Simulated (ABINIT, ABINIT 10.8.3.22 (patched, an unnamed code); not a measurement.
# BeSe (F-43m): bands and cutoff in G0W0 with ABINIT

Aim: raise bands and screening cutoff together for BeSe (F-43m) and follow gap and time.

Main program and level: ABINIT 10.8.3.22 (patched build); PBE and many-body steps on it, plane waves.

The database entry behind the starting cell differs from later determinations by our own check (about 1.3 % short), so it need not match the best structure at ambient conditions.

**1. Starting point**

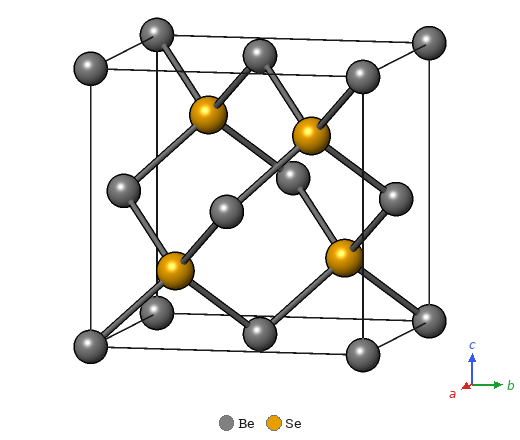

The cell as given, slightly off an axis (beryllium grey, selenium orange). This picture shows the conventional cell, with its axes. Bonds to atoms that aren't drawn are left out. Some periodic images of atoms are drawn too.

The cell and positions come from the Crystallography Open Database and are kept as given unless a step says otherwise.

**2. Empty states on the mesh, 4×4×4 mesh, 91 bands**

This step: ABINIT 10.8.3.22 (patched build); DFT, PBE, plane waves, norm-conserving pseudopotentials.

The sums over transitions need many empty states on a uniform mesh; this step solves for them.

run.abi reads:

```
acell 3*1.0 Angstrom
rprim 
  0.000000000000 2.535000000000 2.535000000000
  2.535000000000 -0.000000000000 2.535000000000
  2.535000000000 2.535000000000 -0.000000000000
ntypat 2
znucl 4 34
natom 2
typat 1 2
xred 
  0.000000000000 0.000000000000 0.000000000000
  0.250000000000 0.250000000000 0.250000000000
pp_dirpath "pseudos"
pseudos "Be.upf, Se.upf"
ecut 39
ngkpt 4 4 4
nshiftk 1
shiftk 0 0 0
kptopt 1
chksymbreak 0
iscf -2
irdden 1
istwfk *1
nband 91
nbdbuf 8
tolwfr 1e-09
nstep 60
prtvol 0
indata_prefix "in"
outdata_prefix "out"
tmpdata_prefix "tmp"
```

The run is started by

```
$ abinit run.abi > log
```

Numbers of over 12 decimals in the logs are rounded to 6 here.

The log of the run:

```text
.Version 10.8.3.22 of ABINIT. v10.8.2 released Aug 2026.

 Symmetries : space group F-4 3 m (#216); Bravais cF (face-center cubic)
[... echo of the input left out ...]
== DATASET  1 ==================================================================
-   mpi_nproc: 1, omp_nthreads: -1 (-1 if OMP is not activated)

--- !DatasetInfo
iteration_state: {dtset: 1, }
dimensions: {natom: 2, nkpt: 8, mband: 91, nsppol: 1, nspinor: 1, nspden: 1, mpw: 2637, }
cutoff_energies: {ecut:  39.0, pawecutdg:  -1.0, }
[...]
3.40778    3.40778    3.43619    3.43619    3.43619    3.61448    3.61448    3.61765
   3.61765    3.61765    3.70967    3.70967    3.70967    3.82216    3.82365    3.82843
   3.82917    3.83013    3.84854
 prteigrs : prtvol=0 or 1, do not print more k-points.

== END DATASET(S) ==============================================================
================================================================================

 -outvars: echo values of variables after computation  --------
            nband          91
             nkpt           8
          spgroup         216
 [... the other variables as echoed above ...]

 Calculation completed.
```

It took 43 s on 1 MPI rank of Intel Xeon Platinum 8375C at 2.90GHz (Ice Lake), shared host; peak memory 0.09 GiB.

Numbers from this step:

```
gap                                                           : 2.536 eV
k of the valence top                                          : 0, 0, 0
k of the conduction bottom                                    : 0.5, 0.5, 0
least direct gap                                              : 4.698 eV
k points computed                                             : 8
lowest point of the top converged band, above the valence top : 89.3829 eV
```

On this mesh the gap is 2.536 eV.

The density comes from a self-consistent run that is not shown.

**3. Screening, 4×4×4 mesh, 19 bands, screening to 62.6 eV**

The RPA dielectric matrix is built and inverted for each q.

This step: RPA screening on PBE, plane waves, norm-conserving pseudopotentials.

Edit run.abi of step 2 so:

```diff
@@ -20,10 +20,11 @@
 chksymbreak 0
-iscf -2
-irdden 1
 istwfk *1
-nband 91
-nbdbuf 8
-tolwfr 1e-09
-nstep 60
-prtvol 0
+occopt 1
+irdwfk 1
+optdriver 3
+nband 19
+ecuteps 2.3
+inclvkb 2
+awtr 1
+symchi 1
 indata_prefix "in"
```

The run is started by

```
$ abinit run.abi > log
```

The log of the run:

```text
.Version 10.8.3.22 of ABINIT. v10.8.2 released Aug 2026.

 Symmetries : space group F-4 3 m (#216); Bravais cF (face-center cubic)
[... echo of the input left out ...]
== DATASET  1 ==================================================================
-   mpi_nproc: 1, omp_nthreads: -1 (-1 if OMP is not activated)

--- !DatasetInfo
iteration_state: {dtset: 1, }
dimensions: {natom: 2, nkpt: 8, mband: 19, nsppol: 1, nspinor: 1, nspden: 1, mpw: 2637, }
cutoff_energies: {ecut:  39.0, pawecutdg:  -1.0, }
electrons: {nelect:   2.00000000E+01, charge:   0.00000000E+00, occopt:   1.00000000E+00, tsmear:   1.00000000E-02, }

 SCREENING: Calculation of the susceptibility and dielectric matrices

 Based on a program developped by R.W. Godby, V. Olevano, G. Onida, and L. Reining.
 Incorporated in ABINIT by V. Olevano, G.-M. Rignanese, and M. Torrent.
.Using double precision arithmetic ; gwpc =  8

[... cell and pseudopotentials left out ...]
--------------------------------------------------------------------------------

 ==== K-mesh for the wavefunctions ====
 Number of points in the irreducible wedge :     8
[... list of points left out ...]
 Together with 24 symmetry operations and time-reversal symmetry
 yields    64 points in the full Brillouin Zone.

 ==== Q-mesh for the screening function ====
 Number of points in the irreducible wedge :     8
[... list of points left out ...]
 Together with 24 symmetry operations and time-reversal symmetry
 yields    64 points in the full Brillouin Zone.

 setmesh: FFT mesh size selected  =    24x   24x   24
          total number of points  =        13824

 vcoul_init : cutoff-mode = AUXILIARY_FUNCTION
 q-points for optical limit:   1
     1)      0.000010    0.000020    0.000030

- screening: taking advantage of time-reversal symmetry
- Maximum band index for partially occupied states nbvw = 10
- Remaining bands to be divided among processors   nbcw = 9
- Number of bands treated by each node ~9

 Number of electrons calculated from density =   20.0000; Expected =   20.0000
 average of density, n =  0.090964
 r_s =    1.3794
 omega_plasma =   29.0931 [eV]

 calculating chi0 at frequencies [eV] :
  1    0.000000E+00    0.000000E+00
  2    0.000000E+00    2.909312E+01

--------------------------------------------------------------------------------
  q-point number  1        q = ( 0.000000, 0.000000, 0.000000) [r.l.u.]
--------------------------------------------------------------------------------
[... chi0 elements left out ...]
 For q-point:  0.000010 0.000020 0.000030
  dielectric constant =   7.0160
  dielectric constant without local fields =   7.8423

  Average fulfillment of the sum rule on Im[epsilon] for q-point    1 :     15.05  [%]
[... wings left out ...]
  q-point number  2        q = ( 0.250000, 0.000000, 0.000000) [r.l.u.]
--------------------------------------------------------------------------------
[... chi0 elements left out ...]
  Average fulfillment of the sum rule on Im[epsilon] for q-point    2 :     36.14  [%]

 [... 6 further q-points ...]
```

Run time: 4.2 s. Hardware: 1 MPI rank; peak memory 0.15 GiB.

Numbers from this step:

| Quantity | Value |
| --- | --- |
| ε∞ with local fields, on this mesh, along the program's q direction | 7.016 |
| the same without local fields | 7.842 |
| plasma frequency | 29.09 eV |
| plane waves in the screening matrix | 27 |

Local fields lower ε∞ by 11 %. On a Γ-centred mesh this coarse the value itself is usually too large, while a short band sum pulls it down.

**4. 19 bands, 62.6 eV**

The self-energy is evaluated for the states that the input lists, and the levels follow from it, in one-shot runs by the linearised quasiparticle equation.

This step: G0W0 on PBE, plane waves, norm-conserving pseudopotentials.

Edit run.abi of step 3 so:

```diff
@@ -23,8 +23,17 @@
 irdwfk 1
-optdriver 3
+optdriver 4
 nband 19
+gwcalctyp 0
+ecutsigx 39
+symsigma 1
+nkptgw 2
+kptgw 
+  0.0000000000 0.0000000000 0.0000000000
+  0.5000000000 0.5000000000 0.0000000000
+bdgw 
+  8 14
+  9 12
 ecuteps 2.3
-inclvkb 2
-awtr 1
-symchi 1
+irdscr 1
+ppmodel 1
 indata_prefix "in"
```

The run is started by

```
$ abinit run.abi > log
```

The log of the run:

```text
.Version 10.8.3.22 of ABINIT. v10.8.2 released Aug 2026.

 Symmetries : space group F-4 3 m (#216); Bravais cF (face-center cubic)
[... echo of the input left out ...]
== DATASET  1 ==================================================================
-   mpi_nproc: 1, omp_nthreads: -1 (-1 if OMP is not activated)

--- !DatasetInfo
iteration_state: {dtset: 1, }
dimensions: {natom: 2, nkpt: 8, mband: 19, nsppol: 1, nspinor: 1, nspden: 1, mpw: 2637, }
cutoff_energies: {ecut:  39.0, pawecutdg:  -1.0, }
electrons: {nelect:   2.00000000E+01, charge:   0.00000000E+00, occopt:   1.00000000E+00, tsmear:   1.00000000E-02, }

 SIGMA: Calculation of the GW corrections

 Based on a program developped by R.W. Godby, V. Olevano, G. Onida, and L. Reining.
 Incorporated in ABINIT by V. Olevano, G.-M. Rignanese, and M. Torrent.
.Using double precision arithmetic ; gwpc =  8

[... cell and pseudopotentials left out ...]
--------------------------------------------------------------------------------

 ==== K-mesh for the wavefunctions ====
 Number of points in the irreducible wedge :     8
[... list of points left out ...]
 Together with 24 symmetry operations and time-reversal symmetry
 yields    64 points in the full Brillouin Zone.

 ==== Q-mesh for screening function ====
 Number of points in the irreducible wedge :     8
[... list of points left out ...]
 Together with 24 symmetry operations and time-reversal symmetry
 yields    64 points in the full Brillouin Zone.

 vcoul_init : cutoff-mode = AUXILIARY_FUNCTION
 q-points for optical limit:   1
     1)      0.000010    0.000020    0.000030
 setmesh: FFT mesh size selected  =    40x   40x   40
          total number of points  =        64000

 Number of electrons calculated from density =   20.0000; Expected =   20.0000
 average of density, n =  0.090964
 r_s =    1.3794
 omega_plasma =   29.0931 [eV]

 === KS Band Gaps ===
  >>>> For spin  1
   Minimum direct gap =   4.6980 [eV], located at k-point      :   0.0000  0.0000  0.0000
   Fundamental gap    =   2.5364 [eV], Top of valence bands at :   0.0000  0.0000  0.0000
                                       Bottom of conduction at :   0.5000  0.5000  0.0000
 SIGMA fundamental parameters:
 PLASMON POLE MODEL  1
 number of plane-waves for SigmaX                 2637
 number of plane-waves for SigmaC and W             27
 number of plane-waves for wavefunctions          2637
 number of bands                                    19
 number of independent spin polarizations            1
 number of spinorial components                      1
 number of k-points in IBZ                           8
 number of q-points in IBZ                           8
 number of symmetry operations                      24
 number of k-points in BZ                           64
 number of q-points in BZ                           64
 number of frequencies for dSigma/dE                 9
 frequency step for dSigma/dE [eV]                0.25
 number of omega for Sigma on real axis              0
 max omega for Sigma on real axis  [eV]           0.00
 zcut for avoiding poles [eV]                     0.10

 EPSILON^-1 parameters (SCR file):
 dimension of the eps^-1 matrix on file             27
 dimension of the eps^-1 matrix used                27
 number of plane-waves for wavefunctions          2637
 number of bands                                    19
 number of q-points in IBZ                           8
 number of frequencies                               2
 number of real frequencies                          1
 number of imag frequencies                          1

 matrix elements of self-energy operator (all in [eV])

 Perturbative Calculation

--- !SelfEnergy_ee
iteration_state: {dtset: 1, }
kpoint     : [   0.000,    0.000,    0.000, ]
spin       : 1
KS_gap     :    4.698
QP_gap     :    6.461
Delta_QP_KS:    1.763
data: !SigmaeeData |
     Band     E0 <VxcDFT>   SigX SigC(E0)      Z dSigC/dE  Sig(E)    E-E0       E
        8   4.095 -14.348 -18.023   2.778   0.823  -0.215 -15.087  -0.739   3.355
        9   4.095 -14.348 -18.023   2.778   0.823  -0.215 -15.087  -0.739   3.355
       10   4.095 -14.348 -18.023   2.778   0.823  -0.215 -15.087  -0.739   3.355
       11   8.793 -12.390  -7.761  -3.392   0.828  -0.208 -11.366   1.024   9.816
       12   9.119 -10.924  -5.780  -3.123   0.826  -0.211  -9.255   1.668  10.787
       13   9.119 -10.924  -5.780  -3.123   0.826  -0.211  -9.255   1.668  10.787
       14   9.119 -10.924  -5.780  -3.123   0.826  -0.211  -9.255   1.668  10.787

--- !SelfEnergy_ee
iteration_state: {dtset: 1, }
kpoint     : [   0.500,    0.500,    0.000, ]
spin       : 1
KS_gap     :    5.347
QP_gap     :    7.171
Delta_QP_KS:    1.825
data: !SigmaeeData |
     Band     E0 <VxcDFT>   SigX SigC(E0)      Z dSigC/dE  Sig(E)    E-E0       E
        9   1.285 -12.815 -17.053   3.200   0.804  -0.244 -13.649  -0.835   0.450
       10   1.285 -12.815 -17.053   3.200   0.804  -0.244 -13.649  -0.835   0.450
       11   6.631  -9.438  -5.262  -2.992   0.836  -0.197  -8.448   0.990   7.621
       12   8.295 -10.266  -5.601  -3.021   0.832  -0.202  -8.898   1.368   9.663

== END DATASET(S) ==============================================================
================================================================================

 -outvars: echo values of variables after computation  --------
           etotal      0.0000000000E+00
            nband          19
             nkpt           8
          spgroup         216
 [... the other variables as echoed above ...]

 Calculation completed.
```

It took 3.1 s on 1 MPI rank; peak memory 0.17 GiB.

This step gave:

```
G0W0 gap on the points computed              : 4.266 eV
starting gap on the mesh                     : 2.536 eV
k of the valence top                         : 0, 0, 0
k of the conduction bottom                   : 0.5, 0.5, 0
Z at the valence top                         : 0.823
Z at the conduction bottom                   : 0.836
least direct G0W0 gap on the computed points : 6.461 eV
```

The gap on the mesh goes from 2.54 eV to 4.27 eV, a correction of +1.73 eV.

**5. Screening, 4×4×4 mesh, 40 bands, screening to 114.3 eV**

This step: RPA screening on PBE, plane waves, norm-conserving pseudopotentials.

Edit run.abi of step 4 so:

```diff
@@ -23,17 +23,8 @@
 irdwfk 1
-optdriver 4
-nband 19
-gwcalctyp 0
-ecutsigx 39
-symsigma 1
-nkptgw 2
-kptgw 
-  0.0000000000 0.0000000000 0.0000000000
-  0.5000000000 0.5000000000 0.0000000000
-bdgw 
-  8 14
-  9 12
-ecuteps 2.3
-irdscr 1
-ppmodel 1
+optdriver 3
+nband 40
+ecuteps 4.2
+inclvkb 2
+awtr 1
+symchi 1
 indata_prefix "in"
```

The run is started by

```
$ abinit run.abi > log
```

The log of the run:

```text
.Version 10.8.3.22 of ABINIT. v10.8.2 released Aug 2026.

 Symmetries : space group F-4 3 m (#216); Bravais cF (face-center cubic)
[... echo of the input left out ...]
== DATASET  1 ==================================================================
-   mpi_nproc: 1, omp_nthreads: -1 (-1 if OMP is not activated)

--- !DatasetInfo
iteration_state: {dtset: 1, }
dimensions: {natom: 2, nkpt: 8, mband: 40, nsppol: 1, nspinor: 1, nspden: 1, mpw: 2637, }
cutoff_energies: {ecut:  39.0, pawecutdg:  -1.0, }
electrons: {nelect:   2.00000000E+01, charge:   0.00000000E+00, occopt:   1.00000000E+00, tsmear:   1.00000000E-02, }

 SCREENING: Calculation of the susceptibility and dielectric matrices

 Based on a program developped by R.W. Godby, V. Olevano, G. Onida, and L. Reining.
 Incorporated in ABINIT by V. Olevano, G.-M. Rignanese, and M. Torrent.
.Using double precision arithmetic ; gwpc =  8

[... cell and pseudopotentials left out ...]
--------------------------------------------------------------------------------

 ==== K-mesh for the wavefunctions ====
 Number of points in the irreducible wedge :     8
[... list of points left out ...]
 Together with 24 symmetry operations and time-reversal symmetry
 yields    64 points in the full Brillouin Zone.

 ==== Q-mesh for the screening function ====
 Number of points in the irreducible wedge :     8
[... list of points left out ...]
 Together with 24 symmetry operations and time-reversal symmetry
 yields    64 points in the full Brillouin Zone.

 setmesh: FFT mesh size selected  =    25x   25x   25
          total number of points  =        15625

 vcoul_init : cutoff-mode = AUXILIARY_FUNCTION
 q-points for optical limit:   1
     1)      0.000010    0.000020    0.000030

- screening: taking advantage of time-reversal symmetry
- Maximum band index for partially occupied states nbvw = 10
- Remaining bands to be divided among processors   nbcw = 30
- Number of bands treated by each node ~30

 Number of electrons calculated from density =   20.0000; Expected =   20.0000
 average of density, n =  0.090964
 r_s =    1.3794
 omega_plasma =   29.0931 [eV]

 calculating chi0 at frequencies [eV] :
  1    0.000000E+00    0.000000E+00
  2    0.000000E+00    2.909312E+01

--------------------------------------------------------------------------------
  q-point number  1        q = ( 0.000000, 0.000000, 0.000000) [r.l.u.]
--------------------------------------------------------------------------------
[... chi0 elements left out ...]
 For q-point:  0.000010 0.000020 0.000030
  dielectric constant =   6.8958
  dielectric constant without local fields =   7.8753

  Average fulfillment of the sum rule on Im[epsilon] for q-point    1 :     40.19  [%]
[... wings left out ...]
  q-point number  2        q = ( 0.250000, 0.000000, 0.000000) [r.l.u.]
--------------------------------------------------------------------------------
[... chi0 elements left out ...]
  Average fulfillment of the sum rule on Im[epsilon] for q-point    2 :     51.61  [%]

 [... 6 further q-points ...]
```

Elapsed: 12 s, on 1 MPI rank; peak memory 0.16 GiB.

Numbers from this step:

```yaml
eps_infinity_with_local_fields_on_this_mesh_along_the_program_s_q_direction: 6.896
the_same_without_local_fields: 7.875
plasma_frequency: 29.09 eV
plane_waves_in_the_screening_matrix: 89
```

[end of part 1 of 2]

[Paths, hosts, dates, memory and timing lines, banners, echoed tables and standing remarks are left out of the program output.]

[Logs are printed without paths, hosts, clocks, repeated set-up lines and the standing remarks that a program may print on its own settings, such as how far it seeks lower states.]

[Runs of the session that timed out or met a known fault of the program may be left out.]

[Hosts, paths, dates, database ids (printed as entryN), source tags and the programs' standing remarks are cut or masked in the printed files.]

[G0W0 gaps are taken among the corrected bands and points alone; a level outside them can change the order at an edge.]

[Where the unnamed code stands beside ABINIT at settings called matched, ABINIT's density can come from a denser mesh and the files from another edition; pairs whose starting gaps differed by over 0.03 eV were left out, so agreement reads better than it is.]
